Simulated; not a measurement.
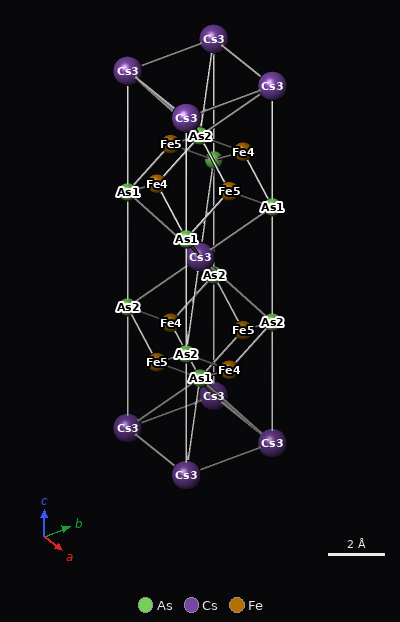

*The starting structure (ball-and-stick view of the cell 2 times as large as that of the calculation, set on its symmetry axes, seen at an oblique angle; atoms are numbered from 1 in the order of the input). An atom can appear more than once, as a periodic image.*

Geometry relaxation of CsFe₂As₂ (part 1 of 3)

CsFe₂As₂ (I4/mmm, 5 atoms in the cell), computed with DFT r2SCAN, scalar-relativistic, plane waves, PAW, spin-polarised.

The structure derives from a Materials Project entry. Figures and captions count atoms from 1; the log counts them from 0 in places.

The program's output:
```
basis.fft_grid_basis auto: the FFT boxes are laid along the combinations [[1, 0, 1], [0, 1, 1], [0, 0, 1]] of the cell's own vectors, 3.782, 3.782 and 8.184 Å long. The dense box has 30×30×60 points. Along the cell's own vectors, as sized, it would have 60×60×60, 4.00 times as many. Of the 16 symmetry operations that the crystal satisfies within crystal.symmetry.tolerance (time reversal apart; of a slab, those that keep its plane) the dense box along the cell's own vectors carries 16, and the one as laid loses 12 of those. basis.fft_grid_basis: typed keeps the cell's own vectors: state it where this run's energies or levels are differenced outside the engine with another run's, or held beside a run that keeps those vectors.
Engine: dft, aarch64-unknown-linux-gnu
Pseudopotentials: kind: paw
Pseudopotential: As, paw, valence charge 15, recommended cutoff 500 eV (meta_gga), As.paw
Pseudopotential: Cs, paw, valence charge 9, recommended cutoff 500 eV (meta_gga), Cs.paw
Pseudopotential: Fe, paw, valence charge 16, recommended cutoff 500 eV (meta_gga), Fe.paw
Functional definition: r2SCAN
  parameter k0 = 0.174
  parameter k1 = 0.065
  parameter a1 = 4.9479
  exchange = r2scan_x(k0 = k0, k1 = k1, a1 = a1)
  correlation = r2scan_c
Crystal: 5 atoms, lattice volume = 110.639 Å³
Basis set: ecut = 500 eV, 2793 PW (Γ), FFT grids on a1+a3, a2+a3, a3, exchange–correlation on 120×120×240 points (64 copies of the dense FFT grid, shifted against one another)
Bands: 46, of which v1, the nominal top of the filled ones, is band 36 counted from 1 (35 counted from 0)
Symmetry: 16 space group operations
Space group: I4/mmm (ITA 139), of the structure as read, at distance tolerance 4.8e-5 Å
Magnetic group: BNS 139.531 (UNI 1191), of the structure as read, at distance tolerance 4.8e-5 Å
k-points: 102 of 1000
Non-local potential: As, projectors of the file, l = 0: 2, l = 1: 2, l = 2: 3, l = 3: 1
Non-local potential: Cs, projectors of the file, l = 0: 3, l = 1: 2, l = 2: 2, l = 3: 2
Non-local potential: Fe, projectors of the file, l = 0: 3, l = 1: 2, l = 2: 3, l = 3: 1
PAW form: soft (Blöchl's): semilocal exchange-correlation on the pseudo side does not see the compensation charge
PAW frozen core: As, regenerated for the run's functional (the file was generated under x = pbe(κ = 0.804, μ = 0.2195149727645171), c = pbe(β = 0.06672455060314922))
PAW frozen core: Cs, regenerated for the run's functional (the file was generated under x = pbe(κ = 0.804, μ = 0.2195149727645171), c = pbe(β = 0.06672455060314922))
PAW frozen core: Fe, regenerated for the run's functional (the file was generated under x = pbe(κ = 0.804, μ = 0.2195149727645171), c = pbe(β = 0.06672455060314922))
PAW one-centre angular grid: As, 590 points (default); XC on 160 Gauss nodes
PAW one-centre angular grid: Cs, 302 points (default); XC on 160 Gauss nodes
PAW one-centre angular grid: Fe, 590 points (default); XC on 160 Gauss nodes
Initial density: superposition of atomic densities (chi_scale 0.1, normalization cell, long waves kept (reshape's long-wave potential 0.11 eV rms))
Starting moments: Σ|m| = 5 μB on 2 of 5 sites
Initial wavefunctions: pseudopotential atomic-orbital guess
Functional: x = r2scan, c = r2scan; τ floored in thin density (d = 2e-4 eV/Å³)
SCF iter   1: F=—  HF=-24386.511965 eV  |F-HF|=—  |Δ(HF+E_count)|=         —  Δρ=3.29e-2 (↑1.71e-2 ↓3.29e-2)  dr2=2.69e0  dr2_τ=1.13e-2  dr2_m=3.39e-1  M=4.954 μB ∫|m|=5.380 μB  β_m=1.00  ethr=3.10e-3  ⟨swp⟩=7.0  Hψ=36445  notcnv=0  defer=23
Mixer restart at iter 1: flushing history
preconditioner: auto → Kerker (q_TF=auto, 2.534 Å⁻¹)  [metal: Δε(μ)=0.001 eV  Ē_g=8.641 eV  σ=0.050 eV  W_gap=0.01  n_scr=34 (ndim 8)  ℏωp=20.3 eV  f_vac=0.006  D(μ)=5.18/eV (n_scr^D=50)]
spin=Collinear: Kerker preconditioning applied to the charge; magnetization (m = ρ↑ − ρ↓) channel mixes plain (no charge-response kernel on spin).
SCF iter   2: F=—  HF=-24386.708700 eV  |F-HF|=—  |Δ(HF+E_count)|=   1.97e-1  Δρ=1.36e-2 (↑1.30e-2 ↓1.36e-2)  dr2=1.36e0  dr2_τ=2.39e-3  dr2_m=1.53e-2  M=4.896 μB ∫|m|=5.502 μB  β_m=1.00  ethr=3.10e-3  ⟨swp⟩=2.0  Hψ=12284  notcnv=0  defer=814  κ⁻¹=1.0e0(r=1)
SCF iter   3: F=—  HF=-24387.297399 eV  |F-HF|=—  |Δ(HF+E_count)|=   5.89e-1  Δρ=9.94e-3 (↑9.18e-3 ↓9.94e-3)  dr2=6.98e-1  dr2_τ=2.15e-3  dr2_m=1.79e-3  M=4.824 μB ∫|m|=5.526 μB  β_m=1.00  ethr=1.92e-3  ⟨swp⟩=2.1  Hψ=10783  notcnv=0  defer=814  κ⁻¹=6.0e-2(r=2)
SCF iter   4: F=—  HF=-24387.840074 eV  |F-HF|=—  |Δ(HF+E_count)|=   5.43e-1  Δρ=3.85e-3 (↑3.85e-3 ↓3.46e-3)  dr2=1.20e-1  dr2_τ=3.57e-4  dr2_m=2.77e-4  M=4.730 μB ∫|m|=5.473 μB  β_m=1.00  ethr=9.83e-4  ⟨swp⟩=3.0  Hψ=19519  notcnv=0  defer=810  κ⁻¹=8.3e-3(r=3)
SCF iter   5: F=—  HF=-24387.795896 eV  |F-HF|=—  |Δ(HF+E_count)|=         —  Δρ=3.88e-3 (↑3.88e-3 ↓3.54e-3)  dr2=4.32e-2  dr2_τ=2.91e-4  dr2_m=7.13e-3  M=4.604 μB ∫|m|=5.347 μB  β_m=1.00  ethr=1.69e-4  ⟨swp⟩=2.1  Hψ=12530  notcnv=0  defer=809
Mixer restart at iter 5: flushing history
SCF iter   6: F=—  HF=-24388.192732 eV  |F-HF|=—  |Δ(HF+E_count)|=         —  Δρ=2.84e-2 (↑1.87e-2 ↓2.84e-2)  dr2=1.40e-1  dr2_τ=8.97e-3  dr2_m=4.83e-1  M=3.660 μB ∫|m|=4.854 μB  β_m=1.00  ethr=6.09e-5  ⟨swp⟩=2.0  Hψ=10609  notcnv=0  defer=809
Mixer restart at iter 6: flushing history
SCF iter   7: F=—  HF=-24387.894050 eV  |F-HF|=—  |Δ(HF+E_count)|=   2.99e-1  Δρ=6.68e-3 (↑3.95e-3 ↓6.68e-3)  dr2=3.42e-2  dr2_τ=2.36e-4  dr2_m=2.43e-2  M=3.497 μB ∫|m|=4.749 μB  β_m=1.00  ethr=7.04e-5  ⟨swp⟩=2.8  Hψ=18788  notcnv=0  defer=809
SCF iter   8: F=—  HF=-24387.892463 eV  |F-HF|=—  |Δ(HF+E_count)|=   1.59e-3  Δρ=2.80e-3 (↑2.36e-3 ↓2.80e-3)  dr2=1.75e-2  dr2_τ=8.82e-5  dr2_m=2.70e-3  M=3.448 μB ∫|m|=4.713 μB  β_m=1.00  ethr=4.81e-5  ⟨swp⟩=2.0  Hψ=16114  notcnv=0  defer=834  κ⁻¹=1.0e0(r=1)
SCF iter   9: F=—  HF=-24387.894421 eV  |F-HF|=—  |Δ(HF+E_count)|=   1.96e-3  Δρ=1.50e-3 (↑1.50e-3 ↓1.45e-3)  dr2=8.48e-3  dr2_τ=4.51e-5  dr2_m=2.01e-5  M=3.422 μB ∫|m|=4.681 μB  β_m=1.00  ethr=2.46e-5  ⟨swp⟩=2.0  Hψ=11349  notcnv=0  defer=877  κ⁻¹=3.5e-2(r=2)
SCF iter  10: F=—  HF=-24387.904898 eV  |F-HF|=—  |Δ(HF+E_count)|=   1.05e-2  Δρ=5.31e-4 (↑5.31e-4 ↓4.94e-4)  dr2=1.09e-3  dr2_τ=1.06e-5  dr2_m=2.31e-5  M=3.411 μB ∫|m|=4.635 μB  β_m=1.00  ethr=1.19e-5  ⟨swp⟩=2.0  Hψ=17775  notcnv=0  defer=878  κ⁻¹=8.9e-3(r=3)
SCF iter  11: F=—  HF=-24387.905434 eV  |F-HF|=—  |Δ(HF+E_count)|=   5.36e-4  Δρ=3.72e-4 (↑3.72e-4 ↓3.46e-4)  dr2=5.64e-4  dr2_τ=4.55e-6  dr2_m=1.69e-6  M=3.412 μB ∫|m|=4.626 μB  β_m=1.00  ethr=1.53e-6  ⟨swp⟩=2.0  Hψ=16730  notcnv=0  defer=878  κ⁻¹=2.8e-3(r=4)
SCF iter  12: F=—  HF=-24387.905643 eV  |F-HF|=—  |Δ(HF+E_count)|=   2.09e-4  Δρ=1.99e-4 (↑1.73e-4 ↓1.99e-4)  dr2=2.04e-4  dr2_τ=7.95e-7  dr2_m=4.83e-6  M=3.414 μB ∫|m|=4.627 μB  β_m=1.00  ethr=7.94e-7  ⟨swp⟩=2.0  Hψ=12090  notcnv=0  defer=878  κ⁻¹=5.5e-4(r=5)
SCF iter  13: F=—  HF=-24387.905679 eV  |F-HF|=—  |Δ(HF+E_count)|=   3.65e-5  Δρ=1.52e-4 (↑1.24e-4 ↓1.52e-4)  dr2=6.47e-5  dr2_τ=5.55e-7  dr2_m=1.06e-6  M=3.418 μB ∫|m|=4.635 μB  β_m=1.00  ethr=2.87e-7  ⟨swp⟩=2.0  Hψ=16632  notcnv=0  defer=878  κ⁻¹=1.5e-4(r=6)
SCF iter  14: F=—  HF=-24387.905697 eV  |F-HF|=—  |Δ(HF+E_count)|=   1.77e-5  Δρ=8.34e-5 (↑8.34e-5 ↓6.29e-5)  dr2=2.19e-5  dr2_τ=1.85e-7  dr2_m=1.21e-6  M=3.417 μB ∫|m|=4.634 μB  β_m=1.00  ethr=9.12e-8  ⟨swp⟩=2.0  Hψ=16626  notcnv=0  defer=878  κ⁻¹=6.3e-5(r=7)
SCF iter  15: F=—  HF=-24387.905710 eV  |F-HF|=—  |Δ(HF+E_count)|=   1.32e-5  Δρ=3.27e-5 (↑2.72e-5 ↓3.27e-5)  dr2=5.09e-6  dr2_τ=2.63e-8  dr2_m=2.48e-7  M=3.417 μB ∫|m|=4.633 μB  β_m=1.00  ethr=3.08e-8  ⟨swp⟩=2.0  Hψ=16595  notcnv=0  defer=878  κ⁻¹=2.9e-5(r=8)
SCF iter  16: F=—  HF=-24388.486022 eV  |F-HF|=—  |Δ(HF+E_count)|=         —  Δρ=3.19e-2 (↑1.71e-2 ↓3.19e-2)  dr2=1.47e-1  dr2_τ=1.05e-2  dr2_m=5.08e-1  M=4.231 μB ∫|m|=5.060 μB  β_m=1.00  ethr=7.16e-9  ⟨swp⟩=2.0  Hψ=14359  notcnv=0  defer=878
Mixer restart at iter 16: flushing history
SCF iter  17: F=—  HF=-24387.810301 eV  |F-HF|=—  |Δ(HF+E_count)|=   6.76e-1  Δρ=6.31e-3 (↑1.54e-3 ↓6.31e-3)  dr2=4.49e-2  dr2_τ=3.75e-4  dr2_m=1.31e-2  M=4.315 μB ∫|m|=5.160 μB  β_m=1.00  ethr=7.04e-5  ⟨swp⟩=2.6  Hψ=18651  notcnv=0  defer=878
SCF iter  18: F=—  HF=-24387.815358 eV  |F-HF|=—  |Δ(HF+E_count)|=   5.06e-3  Δρ=2.54e-3 (↑1.24e-3 ↓2.54e-3)  dr2=1.80e-2  dr2_τ=1.66e-4  dr2_m=1.32e-3  M=4.339 μB ∫|m|=5.187 μB  β_m=1.00  ethr=6.33e-5  ⟨swp⟩=2.0  Hψ=13356  notcnv=0  defer=814  κ⁻¹=1.0e0(r=1)
SCF iter  19: F=—  HF=-24387.821336 eV  |F-HF|=—  |Δ(HF+E_count)|=   5.98e-3  Δρ=1.31e-3 (↑1.07e-3 ↓1.31e-3)  dr2=8.09e-3  dr2_τ=7.10e-5  dr2_m=6.24e-5  M=4.346 μB ∫|m|=5.203 μB  β_m=1.00  ethr=2.54e-5  ⟨swp⟩=2.0  Hψ=11817  notcnv=0  defer=814  κ⁻¹=2.2e-2(r=2)
SCF iter  20: F=—  HF=-24387.828488 eV  |F-HF|=—  |Δ(HF+E_count)|=         —  Δρ=1.17e-3 (↑6.32e-4 ↓1.17e-3)  dr2=2.60e-3  dr2_τ=2.11e-5  dr2_m=3.29e-4  M=4.308 μB ∫|m|=5.207 μB  ethr=1.14e-5  ⟨swp⟩=2.0  Hψ=17720  notcnv=0  defer=814
Mixer restart at iter 20: flushing history
SCF iter  21: F=—  HF=-24387.905711 eV  |F-HF|=—  |Δ(HF+E_count)|=         —  Δρ=3.67e-5 (↑2.40e-5 ↓3.67e-5)  dr2=3.30e-6  dr2_τ=1.91e-8  dr2_m=1.04e-7  M=3.417 μB ∫|m|=4.633 μB  β_m=1.00  ethr=7.16e-9  ⟨swp⟩=4.3  Hψ=21200  notcnv=0  defer=801
SCF iter  22: F=—  HF=-24387.905711 eV  |F-HF|=—  |Δ(HF+E_count)|=   9.14e-9  Δρ=1.99e-5 (↑1.81e-5 ↓1.99e-5)  dr2=2.19e-6  dr2_τ=9.74e-9  dr2_m=7.47e-9  M=3.417 μB ∫|m|=4.633 μB  β_m=1.00  ethr=4.65e-9  ⟨swp⟩=1.0  Hψ=11016  notcnv=0  defer=801  κ⁻¹=1.0e0(r=1)
SCF iter  23: F=—  HF=-24387.905711 eV  |F-HF|=—  |Δ(HF+E_count)|=   3.91e-7  Δρ=1.30e-5 (↑1.30e-5 ↓1.28e-5)  dr2=1.62e-6  dr2_τ=2.23e-9  dr2_m=2.29e-9  M=3.417 μB ∫|m|=4.633 μB  β_m=1.00  ethr=3.08e-9  ⟨swp⟩=2.1  Hψ=11612  notcnv=0  defer=801  κ⁻¹=9.4e-1(r=2)
SCF iter  24: F=—  HF=-24387.905711 eV  |F-HF|=—  |Δ(HF+E_count)|=   1.05e-7  Δρ=7.85e-6 (↑7.85e-6 ↓7.41e-6)  dr2=1.17e-6  dr2_τ=1.83e-9  dr2_m=2.54e-9  M=3.417 μB ∫|m|=4.633 μB  β_m=1.00  ethr=2.28e-9  ⟨swp⟩=2.0  Hψ=10980  notcnv=0  defer=801  κ⁻¹=3.8e-2(r=3)
SCF iter  25: F=—  HF=-24387.905711 eV  |F-HF|=—  |Δ(HF+E_count)|=   1.60e-7  Δρ=6.01e-6 (↑5.71e-6 ↓6.01e-6)  dr2=4.79e-7  dr2_τ=1.24e-9  dr2_m=4.95e-10  M=3.417 μB ∫|m|=4.633 μB  β_m=1.00  ethr=1.64e-9  ⟨swp⟩=1.4  Hψ=9470  notcnv=0  defer=801  κ⁻¹=1.1e-2(r=4)
SCF iter  26: F=—  HF=-24387.905711 eV  |F-HF|=—  |Δ(HF+E_count)|=   2.39e-8  Δρ=7.52e-6 (↑6.16e-6 ↓7.52e-6)  dr2=1.68e-7  dr2_τ=1.07e-9  dr2_m=1.60e-9  M=3.417 μB ∫|m|=4.633 μB  β_m=1.00  ethr=6.75e-10  ⟨swp⟩=2.0  Hψ=11732  notcnv=0  defer=801  κ⁻¹=2.7e-3(r=5)
SCF iter  27: F=—  HF=-24387.905711 eV  |F-HF|=—  |Δ(HF+E_count)|=   1.34e-8  Δρ=4.64e-6 (↑4.64e-6 ↓3.58e-6)  dr2=8.88e-8  dr2_τ=2.56e-10  dr2_m=3.98e-10  M=3.417 μB ∫|m|=4.633 μB  β_m=1.00  ethr=2.37e-10  ⟨swp⟩=2.0  Hψ=11517  notcnv=0  defer=801  κ⁻¹=1.2e-3(r=6)
SCF iter  28: F=-24387.905711 eV  HF=-24387.905711 eV  |F-HF|=1.01e-8  |Δ(HF+E_count)|=   1.81e-8  Δρ=2.61e-6 (↑2.03e-6 ↓2.61e-6)  dr2=2.23e-8  dr2_τ=1.30e-10  dr2_m=3.67e-10  M=3.417 μB ∫|m|=4.633 μB  ethr=1.25e-10  ⟨swp⟩=7.9  Hψ=41026  notcnv=0
SCF 1 converged in 28 iterations: F = -24387.905711 eV  dr2 = 2.23e-8
  greatest PAW one-centre occupation: 1.004 electrons in one spin orbital (limit 2), on the Fe atom at site 4 (counted from 0), in its partial waves of l = 1
relax step   1: F+E_penalty+E_count = -24387.90571127 eV  Δ(F+E_penalty+E_count) = +0.000e0 eV  max|allowed force component| = 8.184e-1 eV/Å  Δτ_max = 0.0000 Å  P = +2.383 GPa  Ω = 110.639 Å³  fix = [volume]  reactions: volume +2.383 GPa  (28 SCF iters, dr2 threshold 1.00e-7 eV, accepted)
Initial density: handed on by an earlier stage of this run
Starting moments: Σ|m| = 5 μB on 2 of 5 sites; this step starts from the density that it was given
Initial wavefunctions: those handed on with the density
iter 1 solved again at ethr=1.56e-5 eV; its pass at ethr=3.10e-3 eV (dr2=1.10e-2 eV) is discarded
```

Time and hardware: the r2SCAN fixed-volume relaxation behind this (5 atoms in its input) took 8.1 min (wall time) on 4 threads of Arm Neoverse V2, with a peak memory of 1.7 GiB. The command was `dft run input.yaml --threads 4 --pin off --max-ram 7168MiB --backend cpu --events-out ev --progress --plain --runs-dir out`. The host was shared with other jobs. The program was a development build.
